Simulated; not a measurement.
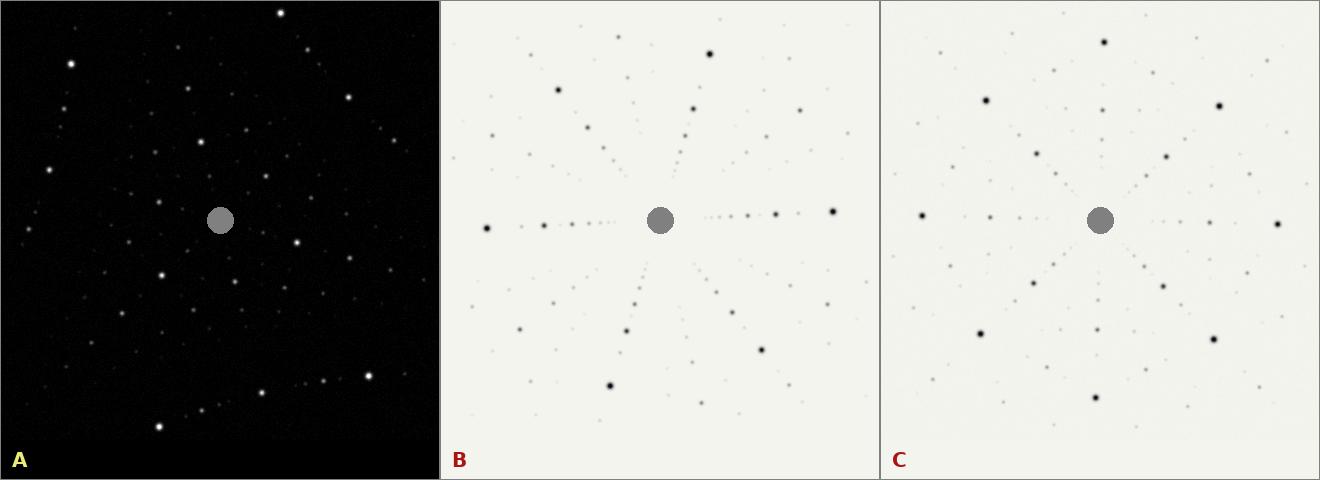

Simulated back-reflection Laue patterns (white X-rays, 0.45 to 2.2 Å, flat plate covering ±45° about the beam, kinematic intensities, seen from the source). Crystal: Zr, space group Im-3m (No. 229), a = 3.52 Å. Structure: the geometry relaxed with DFT PBEsol, scalar-relativistic, plane waves, PAW.

```cif
data_structure
_symmetry_space_group_name_H-M 'Im-3m'
_symmetry_Int_Tables_number 229
_cell_length_a 3.5188
_cell_length_b 3.5188
_cell_length_c 3.5188
_cell_angle_alpha 90.000
_cell_angle_beta 90.000
_cell_angle_gamma 90.000
_cell_volume 43.57
loop_
_atom_site_label
_atom_site_type_symbol
_atom_site_symmetry_multiplicity
_atom_site_Wyckoff_symbol
_atom_site_fract_x
_atom_site_fract_y
_atom_site_fract_z
_atom_site_occupancy
Zr1 Zr 2 a 0.00000 0.00000 0.00000 1
```

The directions [001], [110], [111] point towards the source, in some order. Which is which?

Answer. A: [111], symmetry 3m (a threefold axis with three mirror lines). B: [110], symmetry 2mm (a twofold axis with two mirror lines). C: [001], symmetry 4mm (a fourfold axis with mirror lines). The Laue class is m-3m.

The PBEsol cell relaxation behind this needed 31 s of wall time on one thread (processor not recorded). The program was a development build.
